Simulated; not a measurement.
# Collinear magnetic orders of VF3, part 2 of 2

A self-consistent run ends on one state, which hangs on the start. Several orders of VF3 are therefore started and their energies compared.

Plane-wave spin-polarised DFT; first run at PBEsol with U = 3.2 eV on V d; each input names its own settings.

So far, largest site moment (μB): step 2 (run 1 (ferro ++)) 1.56.

## 3. Run 2 (antiferro +−)

Level of this step: PBEsol with U = 3.2 eV on V d; plane-wave spin-polarised DFT, collinear, default PAW files, self-consistent single point.

Now an order with opposed moments, at the same cutoff and smearing.

To compare like with like, the orbital state of the lowest run so far is carried over.

The input, input.yaml:

```yaml
crystal:
  lattice:
    - [4.4941832186, -2.6006144882, 0.0]
    - [4.4941832186, 2.6006144882, 0.0]
    - [-3.0492786242, 0.0, 4.576726552]
  atoms:
    - { symbol: V, position: [0.0, 0.5, 0.5], spin: 2.0 }
    - { symbol: V, position: [0.5, 0.0, 0.0], spin: -2.0 }
    - { symbol: F, position: [0.639458, 0.741376, 0.239415] }
    - { symbol: F, position: [0.126274, 0.873726, 0.75] }
    - { symbol: F, position: [0.258624, 0.360542, 0.260585] }
    - { symbol: F, position: [0.360542, 0.258624, 0.760585] }
    - { symbol: F, position: [0.873726, 0.126274, 0.25] }
    - { symbol: F, position: [0.741376, 0.639458, 0.739415] }
magnetization:
  spin_polarized: true
kpoints:
  mp_grid: { grid: [6, 6, 6] }
hamiltonian:
  xc: pbesol
  hubbard:
    occupation_matrices:
      a0_more:
        matrix:
          - [0.1406, -0.0564, 0.0782, 0.0426, -0.0948]
          - [-0.0564, 0.559, -0.0276, 0.2033, 0.327]
          - [0.0782, -0.0276, 0.5101, 0.3224, -0.1959]
          - [0.0426, 0.2033, 0.3224, 0.6855, 0.0004]
          - [-0.0948, 0.327, -0.1959, 0.0004, 0.6037]
      a0_less:
        matrix:
          - [0.0803, 0.0004, 0.0011, -0.0021, 0.0041]
          - [0.0004, 0.1328, 0.0015, -0.0257, -0.0424]
          - [0.0011, 0.0015, 0.1344, -0.037, 0.0278]
          - [-0.0021, -0.0257, -0.037, 0.0913, 0.0011]
          - [0.0041, -0.0424, 0.0278, 0.0011, 0.0985]
      a1_more:
        matrix:
          - [0.1406, -0.0564, -0.0782, 0.0426, 0.0948]
          - [-0.0564, 0.559, 0.0276, 0.2033, -0.327]
          - [-0.0782, 0.0276, 0.5101, -0.3224, -0.1959]
          - [0.0426, 0.2033, -0.3224, 0.6855, -0.0004]
          - [0.0948, -0.327, -0.1959, -0.0004, 0.6037]
      a1_less:
        matrix:
          - [0.0803, 0.0004, -0.0011, -0.0021, -0.0041]
          - [0.0004, 0.1328, -0.0015, -0.0257, 0.0424]
          - [-0.0011, -0.0015, 0.1344, 0.037, 0.0278]
          - [-0.0021, -0.0257, 0.037, 0.0913, -0.0011]
          - [-0.0041, 0.0424, 0.0278, -0.0011, 0.0985]
    sites:
      - { site: 0, l: d, u_eff: 3.2, starting_ns: [{ spin: up, occupation_matrix: a0_more }, { spin: down, occupation_matrix: a0_less }] }
      - { site: 1, l: d, u_eff: 3.2, starting_ns: [{ spin: up, occupation_matrix: a1_less }, { spin: down, occupation_matrix: a1_more }] }
    projectors: ortho-atomic
scf:
  occupations: { method: fermi_dirac, width: 0.1 }
  lower_state_search: "off"
checkpoint:
  write: ground.run
  compress: false
  write_wavefunctions: false
  write_every: 100000
output:
  write_density: true
  write_potential: true
  elf: true
  volumetric_format: npy
```

The run is started by

```sh
$ dft run input.yaml --threads 4 --pin off --max-ram 8192MiB --backend cpu --events-out ev --progress --plain --runs-dir out
```

Numbers of over 12 decimals in the logs are rounded to 6 here.

The log of the run:

```text
[...]
Crystal: 8 atoms, lattice volume = 106.982 Å³
Basis set: ecut = 420 eV, 2107 PW (Γ)
Bands: 44, of which v1, the nominal top of the filled ones, is band 34 counted from 1 (33 counted from 0)
Symmetry: 2 space group operations
[...]
k-points: 112 of 216
[...]
Starting moments: Σ|m| = 4 μB on 2 of 8 sites
Starting magnetic order: altermagnet, d-wave, bulk spin-momentum locking; spin-degenerate plane through Γ normal to [1 -1 0] of the run's lattice
[...]
SCF iter   1: F=—  HF=-10582.846703 eV  |F-HF|=—  |Δ(HF+E_count)|=         —  Δρ=1.30e-1 (↑1.30e-1 ↓1.30e-1)  dr2=7.49e1  dr2_m=5.52e-1  M=0.000 μB ∫|m|=4.688 μB  β_m=1.00  ethr=3.10e-3  ⟨swp⟩=6.1  Hψ=37470  notcnv=0
[...]
SCF iter  22: F=-10575.540173 eV  HF=-10575.540173 eV  |F-HF|=4.20e-8  |Δ(HF+E_count)|=   1.47e-6  Δρ=5.44e-6 (↑5.42e-6 ↓5.44e-6)  dr2=4.20e-8  dr2_m=1.28e-8  M=-0.000 μB ∫|m|=4.057 μB  ethr=1.47e-10  ⟨swp⟩=2.0  Hψ=30680  notcnv=0
SCF 1 converged in 22 iterations: F = -10575.540173 eV  dr2 = 4.20e-8
[...]
SCF converged after 22 iterations
Magnetization: -0.0000 μB (34.0000 up, 34.0000 down)
Absolute magnetization: 4.0574 μB (∫|ρ↑−ρ↓|, with the PAW one-centre terms)
[...]
Per-site moments (μB) at R_I (Å): [(1.540751, 0.811916), (-1.540751, 0.811916), (0.00111668, 0.811916), (6.604455463699823e-9, 0.817523), (-0.00111666, 0.811916), (0.00111668, 0.811916), (6.604455537023587e-9, 0.817523), (-0.00111666, 0.811916)]
Free energy (F): -10575.540173 eV
[...]
Internal energy: -10575.540149 eV  (E = F + TS)
E sigma→0 (E₀):  -10575.540161 eV
Entropy (-TS):   -0.000024 eV (-0.003 meV/atom)
Fermi energy:    4.530796 eV
[...]
--- Specified on-site occupations, and those of the state reported ---
  electrons in the specified blocks: 6.0724 specified, 6.0705 found
  site 0 (l=d) ↑: largest change of an orbital's occupation 0.0484; electrons 2.4989 specified, 2.4801 found; spectral distance 0.0142
  site 1 (l=d) ↓: largest change of an orbital's occupation 0.0484; electrons 2.4989 specified, 2.4801 found; spectral distance 0.0142
[...]
--- Band table (eV; the first three rows and the last of 224) ---
  k-point 0 ↑: bands = [... 30 lower, 1.0117, 1.0604, 3.0100, 3.0433, 5.6142, 6.8475, 6.8720, 7.1329, ... 6 higher]
  k-point 1 ↑: bands = [... 30 lower, 1.0335, 1.0513, 3.0879, 3.1212, 5.6623, 6.9767, 7.0022, 7.1061, ... 6 higher]
  k-point 2 ↑: bands = [... 30 lower, 0.9824, 1.0105, 3.2256, 3.2588, 5.7545, 7.0053, 7.3269, 7.3422, ... 6 higher]
  k-point 111 ↓: bands = [... 30 lower, 0.9608, 0.9788, 3.2000, 3.2837, 5.8117, 6.9783, 7.5344, 7.6154, ... 6 higher]
Occupation matrices written to <dir>
```

Run time: 38 s. Hardware: 4 threads of Arm Neoverse V1, shared host; peak memory 1.1 GiB.

Site moment by atom:

```
atom  site moment (μB)
  V1              1.54
  V2             -1.54
  F3              0.00
  F4              0.00
  F5              0.00
  F6              0.00
  F7              0.00
  F8              0.00
```

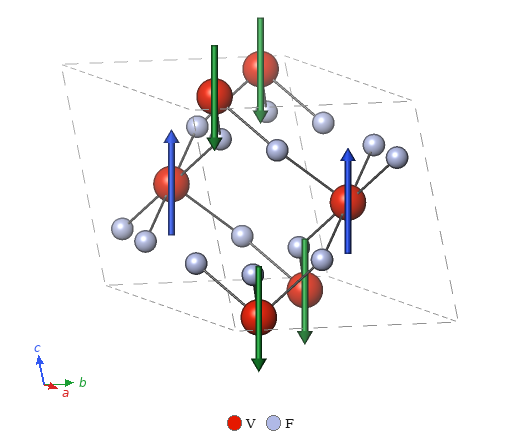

Site moment as arrows, the longest 1.54 μB. Up and down stand for the sign. Arrows give size and sign along the axis of quantisation, drawn up and down the page. The two directions have two colours. Some periodic images of atoms are drawn too.

The run ends antiferromagnetic, with moments up to 1.54 μB, 1.68 meV an atom above the first run in free energy.

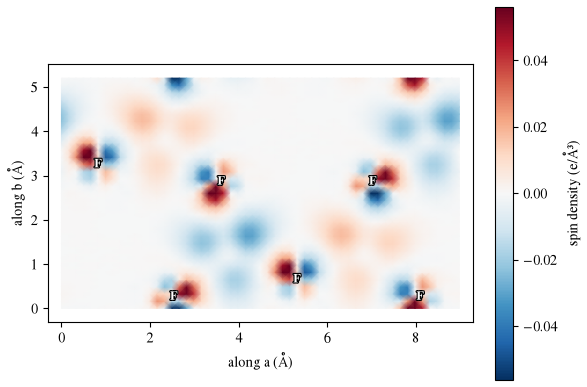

Spin density in the ab plane of the conventional cell at fractional z = 0.239, with atoms of F within 0.2 Å of it. The map starts off the cell's origin, so that atoms lie inside it.

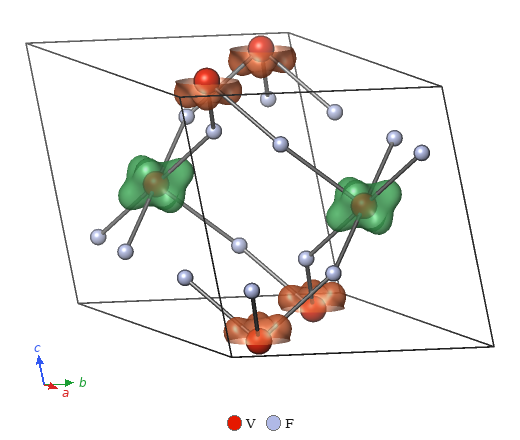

Surfaces of spin density = ±0.67 e/Å³, which hold about 50 % of the integral of its size. The two colours are the two signs.

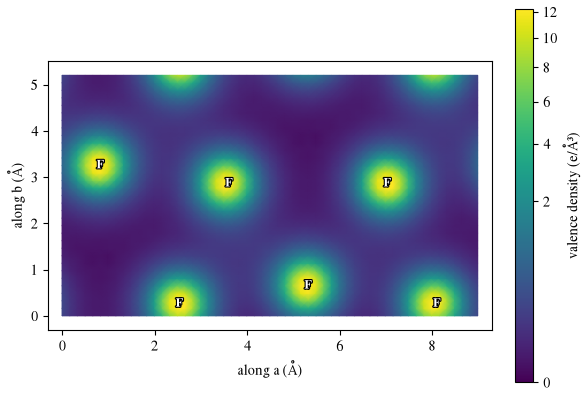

Valence density in the ab plane of the conventional cell at fractional z = 0.239, with atoms of F within 0.2 Å of it. It is the smooth field of the valence electrons, not physical close to the nuclei. The map starts off the cell's origin, so that atoms lie inside it. The colour scale is stretched toward low values.

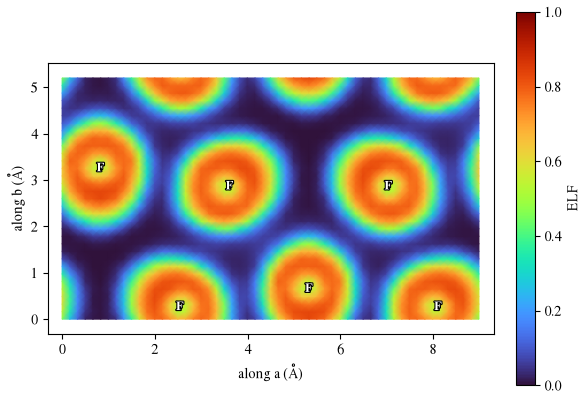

ELF in the ab plane of the conventional cell at fractional z = 0.239, with atoms of F within 0.2 Å of it. It is the smooth field of the valence electrons, not physical close to the nuclei. The map starts off the cell's origin, so that atoms lie inside it.

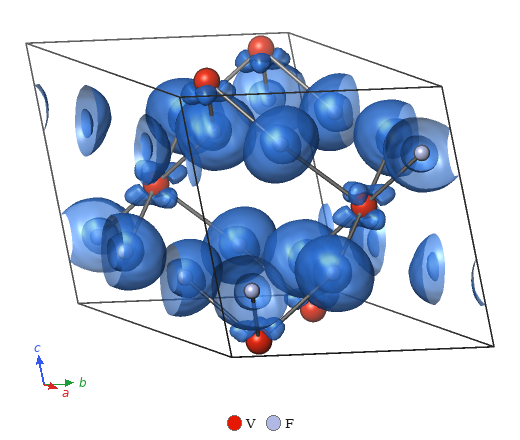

Surface of ELF = 0.75.

## 4. Run 3 (antiferro q=(0,1/2,1/2) +−−+)

Wavevectors q are in fractions of the reciprocal vectors of the first cell as typed.

To compare like with like, the orbital state of the lowest run so far is carried over.

This order needs a doubled cell of 16 atoms.

The input, input.yaml:

```yaml
crystal:
  lattice:
    - [4.4941832186, -2.6006144882, 0.0]
    - [8.9883664372, 5.2012289764, 0.0]
    - [1.4449045944, 2.6006144882, 4.576726552]
  atoms:
    - { symbol: V, position: [0.0, 0.0, 0.5], spin: 2.0 }
    - { symbol: V, position: [0.0, 0.5, 0.5], spin: -2.0 }
    - { symbol: V, position: [0.5, 0.0, 0.0], spin: -2.0 }
    - { symbol: V, position: [0.5, 0.5, 0.0], spin: 2.0 }
    - { symbol: F, position: [0.639458, 0.2509805, 0.239415] }
    - { symbol: F, position: [0.639458, 0.7509805, 0.239415] }
    - { symbol: F, position: [0.126274, 0.061863, 0.75] }
    - { symbol: F, position: [0.126274, 0.561863, 0.75] }
    - { symbol: F, position: [0.258624, 0.0499785, 0.260585] }
    - { symbol: F, position: [0.258624, 0.5499785, 0.260585] }
    - { symbol: F, position: [0.360542, 0.7490195, 0.760585] }
    - { symbol: F, position: [0.360542, 0.2490195, 0.760585] }
    - { symbol: F, position: [0.873726, 0.938137, 0.25] }
    - { symbol: F, position: [0.873726, 0.438137, 0.25] }
    - { symbol: F, position: [0.741376, 0.9500215, 0.739415] }
    - { symbol: F, position: [0.741376, 0.4500215, 0.739415] }
magnetization:
  spin_polarized: true
kpoints:
  mp_grid: { grid: [6, 3, 6] }
hamiltonian:
  xc: pbesol
  hubbard:
    occupation_matrices:
      a0_more:
        matrix:
          - [0.1406, -0.0564, 0.0782, 0.0426, -0.0948]
          - [-0.0564, 0.559, -0.0276, 0.2033, 0.327]
          - [0.0782, -0.0276, 0.5101, 0.3224, -0.1959]
          - [0.0426, 0.2033, 0.3224, 0.6855, 0.0004]
          - [-0.0948, 0.327, -0.1959, 0.0004, 0.6037]
      a0_less:
        matrix:
          - [0.0803, 0.0004, 0.0011, -0.0021, 0.0041]
          - [0.0004, 0.1328, 0.0015, -0.0257, -0.0424]
          - [0.0011, 0.0015, 0.1344, -0.037, 0.0278]
          - [-0.0021, -0.0257, -0.037, 0.0913, 0.0011]
          - [0.0041, -0.0424, 0.0278, 0.0011, 0.0985]
      a1_more:
        matrix:
          - [0.1406, -0.0564, -0.0782, 0.0426, 0.0948]
          - [-0.0564, 0.559, 0.0276, 0.2033, -0.327]
          - [-0.0782, 0.0276, 0.5101, -0.3224, -0.1959]
          - [0.0426, 0.2033, -0.3224, 0.6855, -0.0004]
          - [0.0948, -0.327, -0.1959, -0.0004, 0.6037]
      a1_less:
        matrix:
          - [0.0803, 0.0004, -0.0011, -0.0021, -0.0041]
          - [0.0004, 0.1328, -0.0015, -0.0257, 0.0424]
          - [-0.0011, -0.0015, 0.1344, 0.037, 0.0278]
          - [-0.0021, -0.0257, 0.037, 0.0913, -0.0011]
          - [-0.0041, 0.0424, 0.0278, -0.0011, 0.0985]
    sites:
      - { site: 0, l: d, u_eff: 3.2, starting_ns: [{ spin: up, occupation_matrix: a0_more }, { spin: down, occupation_matrix: a0_less }] }
      - { site: 1, l: d, u_eff: 3.2, starting_ns: [{ spin: up, occupation_matrix: a0_less }, { spin: down, occupation_matrix: a0_more }] }
      - { site: 2, l: d, u_eff: 3.2, starting_ns: [{ spin: up, occupation_matrix: a1_less }, { spin: down, occupation_matrix: a1_more }] }
      - { site: 3, l: d, u_eff: 3.2, starting_ns: [{ spin: up, occupation_matrix: a1_more }, { spin: down, occupation_matrix: a1_less }] }
    projectors: ortho-atomic
scf:
  occupations: { method: fermi_dirac, width: 0.1 }
  lower_state_search: "off"
checkpoint:
  write: ground.run
  compress: false
  write_wavefunctions: false
  write_every: 100000
```

The log of the run:

```text
[...]
Crystal: 16 atoms, lattice volume = 213.964 Å³
Basis set: ecut = 420 eV, 4209 PW (Γ)
Bands: 88, of which v1, the nominal top of the filled ones, is band 68 counted from 1 (67 counted from 0)
Symmetry: 2 space group operations
[...]
k-points: 56 of 108
[...]
Starting moments: Σ|m| = 8 μB on 4 of 16 sites
[...]
Free energy (F): -21151.087691 eV
[...]
Internal energy: -21151.087604 eV  (E = F + TS)
E sigma→0 (E₀):  -21151.087647 eV
Entropy (-TS):   -0.000087 eV (-0.005 meV/atom)
Fermi energy:    4.552554 eV
[...]
--- Specified on-site occupations, and those of the state reported ---
  electrons in the specified blocks: 12.1448 specified, 12.1424 found
[...]
Occupation matrices written to <dir>
[key lines of the parts left out:]
SCF converged after 23 iterations
Magnetization: 0.0000 μB (68.0000 up, 68.0000 down)
```

It took 44 s on 4 threads; peak memory 1.9 GiB.

Site moment by atom:

```
atom  site moment (μB)
  V1              1.55
  V2             -1.55
  V3             -1.55
  V4              1.55
  F5              0.00
  F6              0.00
  F7              0.00
  F8              0.00
  F9              0.00
 F10              0.00
 F11              0.00
 F12              0.00
 F13              0.00
 F14              0.00
 F15              0.00
 F16              0.00
```

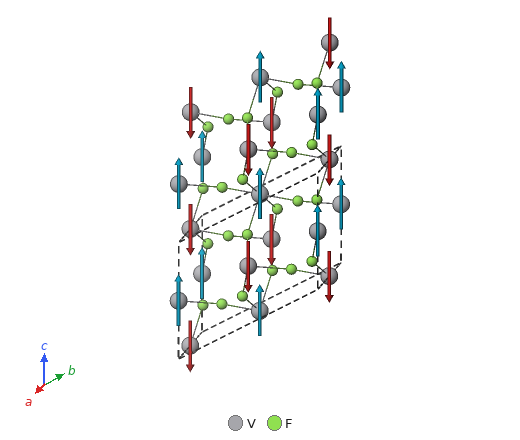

Site moment as arrows, the longest 1.55 μB. Up and down stand for the sign. Arrows give size and sign along the axis of quantisation, drawn up and down the page. The two directions have two colours. 1×1×2 cells are drawn. Some periodic images of atoms are drawn too.

The run ends antiferromagnetic, with moments up to 1.55 μB, 1.22 meV an atom above the first run in free energy.

## 5. Run 4 (antiferro q=(1/2,1/2,1/2) +−+−)

A self-consistent run from these starting moments shows which magnetic state they lead to.

The shells start from the occupation matrices of the lowest run so far, in the hope that the orders share one orbital state.

This order needs a doubled cell of 16 atoms.

This run holds the same structure in another cell (a 5.192 → 10.385 Å, b 10.385 → 8.988 Å, α 62.1 → 74.7°, β 90.5 → 62.1°, γ 60.1 → 30.1°).

The input, input.yaml:

```yaml
crystal:
  lattice:
    - [8.9883664372, -5.2012289764, 0.0]
    - [8.9883664372, 0.0, 0.0]
    - [1.4449045944, -2.6006144882, 4.576726552]
  atoms:
    - { symbol: V, position: [0.5, 0.5, 0.5], spin: 2.0 }
    - { symbol: V, position: [0.0, 0.5, 0.5], spin: -2.0 }
    - { symbol: V, position: [0.25, 0.0, 0.0], spin: 2.0 }
    - { symbol: V, position: [0.75, 0.0, 0.0], spin: -2.0 }
    - { symbol: F, position: [0.8293335, 0.741376, 0.239415] }
    - { symbol: F, position: [0.3293335, 0.741376, 0.239415] }
    - { symbol: F, position: [0.251274, 0.873726, 0.75] }
    - { symbol: F, position: [0.751274, 0.873726, 0.75] }
    - { symbol: F, position: [0.8187485, 0.360542, 0.260585] }
    - { symbol: F, position: [0.3187485, 0.360542, 0.260585] }
    - { symbol: F, position: [0.6706665, 0.258624, 0.760585] }
    - { symbol: F, position: [0.1706665, 0.258624, 0.760585] }
    - { symbol: F, position: [0.248726, 0.126274, 0.25] }
    - { symbol: F, position: [0.748726, 0.126274, 0.25] }
    - { symbol: F, position: [0.6812515, 0.639458, 0.739415] }
    - { symbol: F, position: [0.1812515, 0.639458, 0.739415] }
magnetization:
  spin_polarized: true
kpoints:
  mp_grid: { grid: [3, 6, 6] }
hamiltonian:
  xc: pbesol
  hubbard:
    occupation_matrices:
      a0_more:
        matrix:
          - [0.1406, -0.0564, 0.0782, 0.0426, -0.0948]
          - [-0.0564, 0.559, -0.0276, 0.2033, 0.327]
          - [0.0782, -0.0276, 0.5101, 0.3224, -0.1959]
          - [0.0426, 0.2033, 0.3224, 0.6855, 0.0004]
          - [-0.0948, 0.327, -0.1959, 0.0004, 0.6037]
      a0_less:
        matrix:
          - [0.0803, 0.0004, 0.0011, -0.0021, 0.0041]
          - [0.0004, 0.1328, 0.0015, -0.0257, -0.0424]
          - [0.0011, 0.0015, 0.1344, -0.037, 0.0278]
          - [-0.0021, -0.0257, -0.037, 0.0913, 0.0011]
          - [0.0041, -0.0424, 0.0278, 0.0011, 0.0985]
      a1_more:
        matrix:
          - [0.1406, -0.0564, -0.0782, 0.0426, 0.0948]
          - [-0.0564, 0.559, 0.0276, 0.2033, -0.327]
          - [-0.0782, 0.0276, 0.5101, -0.3224, -0.1959]
          - [0.0426, 0.2033, -0.3224, 0.6855, -0.0004]
          - [0.0948, -0.327, -0.1959, -0.0004, 0.6037]
      a1_less:
        matrix:
          - [0.0803, 0.0004, -0.0011, -0.0021, -0.0041]
          - [0.0004, 0.1328, -0.0015, -0.0257, 0.0424]
          - [-0.0011, -0.0015, 0.1344, 0.037, 0.0278]
          - [-0.0021, -0.0257, 0.037, 0.0913, -0.0011]
          - [-0.0041, 0.0424, 0.0278, -0.0011, 0.0985]
    sites:
      - { site: 0, l: d, u_eff: 3.2, starting_ns: [{ spin: up, occupation_matrix: a0_more }, { spin: down, occupation_matrix: a0_less }] }
      - { site: 1, l: d, u_eff: 3.2, starting_ns: [{ spin: up, occupation_matrix: a0_less }, { spin: down, occupation_matrix: a0_more }] }
      - { site: 2, l: d, u_eff: 3.2, starting_ns: [{ spin: up, occupation_matrix: a1_more }, { spin: down, occupation_matrix: a1_less }] }
      - { site: 3, l: d, u_eff: 3.2, starting_ns: [{ spin: up, occupation_matrix: a1_less }, { spin: down, occupation_matrix: a1_more }] }
    projectors: ortho-atomic
scf:
  occupations: { method: fermi_dirac, width: 0.1 }
  lower_state_search: "off"
checkpoint:
  write: ground.run
  compress: false
  write_wavefunctions: false
  write_every: 100000
```

The log of the run:

```text
[...]
Crystal: 16 atoms, lattice volume = 213.964 Å³
Basis set: ecut = 420 eV, 4193 PW (Γ)
Bands: 88, of which v1, the nominal top of the filled ones, is band 68 counted from 1 (67 counted from 0)
Symmetry: 2 space group operations
[...]
k-points: 34 of 108 (time reversal used)
[...]
Starting moments: Σ|m| = 8 μB on 4 of 16 sites
[...]
Free energy (F): -21151.091762 eV
[...]
Internal energy: -21151.091650 eV  (E = F + TS)
E sigma→0 (E₀):  -21151.091706 eV
Entropy (-TS):   -0.000112 eV (-0.007 meV/atom)
Fermi energy:    4.553101 eV
[...]
--- Specified on-site occupations, and those of the state reported ---
  electrons in the specified blocks: 12.1448 specified, 12.1424 found
[...]
Occupation matrices written to <dir>
[key lines of the parts left out:]
SCF converged after 23 iterations
Magnetization: 0.0000 μB (68.0000 up, 68.0000 down)
```

Elapsed: 47 s, on 4 threads; peak memory 1.4 GiB.

The run ends antiferromagnetic, with moments up to 1.55 μB, 0.971 meV an atom above the first run in free energy.

## 6. Energies of the orders

Lowest of the starts tried; no proof of the ground state. Ranking, by row:

```
                   typed order        final state  order kept  energy over the lowest (meV an atom)  energy (meV a magnetic atom)  largest moment (μB)  net moment (μB a cell)  atoms
                      ferro ++      ferromagnetic         yes                                     0                             0                1.565                       4      8
antiferro q=(1/2,1/2,1/2) +-+-  antiferromagnetic         yes                                 0.971                         3.882                1.552                       0     16
  antiferro q=(0,1/2,1/2) +--+  antiferromagnetic         yes                                 1.225                           4.9                1.549                       0     16
                  antiferro +-  antiferromagnetic         yes                                 1.684                         6.736                1.541                       0      8
```

## 7. Do the couplings give these energies?

Couplings from a run on the lowest state (constrained moments), the nearest shells, then any above a tenth of the largest J:

```
pair  distance (Å)  mean J (meV)  range within the shell (meV)
 V–V          3.75         0.979                             0
 V–V          3.78         0.821                             0
 V–V          5.19      -0.00809                        0.0066
 V–V          5.20      -0.00939                             0
 V–V          5.46      -0.00209                             0
 V–V          5.50       0.00205                             0
 V–V          6.41        3.4e-4                             0
 V–V          6.44        1.0e-4                             0
```

With E = −Σ J e·e over ordered pairs, summed pair by pair out to 11.81 Å, the orders cost (meV a magnetic atom):

```
                   typed order  self-consistent  from the couplings
                      ferro ++              0.0                 0.0
antiferro q=(1/2,1/2,1/2) +-+-              3.9                 5.4
  antiferro q=(0,1/2,1/2) +--+              4.9                 7.1
                  antiferro +-              6.7                10.5
```

## 8. Outcome

- lowest state found: ferromagnetic (typed ferro ++)
- largest site moment in that state: 1.56 μB
- net moment a cell in that state: 4 μB
- next state: antiferromagnetic, 3.88 meV a magnetic atom higher

What this shows: Of the runs that finished, the ferromagnetic state from the start «ferro ++» lies lowest, with moments up to 1.56 μB, 3.9 meV a magnetic atom below the next, an antiferromagnetic state. The moments on V change by no more than 2 % between the orders, so they keep their size. The couplings rank the orders as the self-consistent runs do; the largest miss is 3.77 meV, on an order at 6.74 meV.

**Limits.** Only 4 distinct end states were reached, which is no proof of the ground state: further patterns and wavevectors are not in the ranking. The cell is a computed entry of a database, at its computed volume; whether it is the phase that this substance takes at low temperature was not checked, so the results belong to this structure alone.

[Logs and program files are shortened in this print: banners, set-up blocks, solver, clock and traceback lines can be left out without a mark of their own.]

[Logs are printed without paths, hosts, clocks, repeated set-up lines and the standing remarks that a program may print on its own settings, such as how far it seeks lower states.]

[Hosts, paths, dates, database ids (printed as entryN), source tags and the programs' standing remarks are cut or masked in the printed files.]

[Where a cell is said to come from a database of computed structures, the database is the Materials Project.]
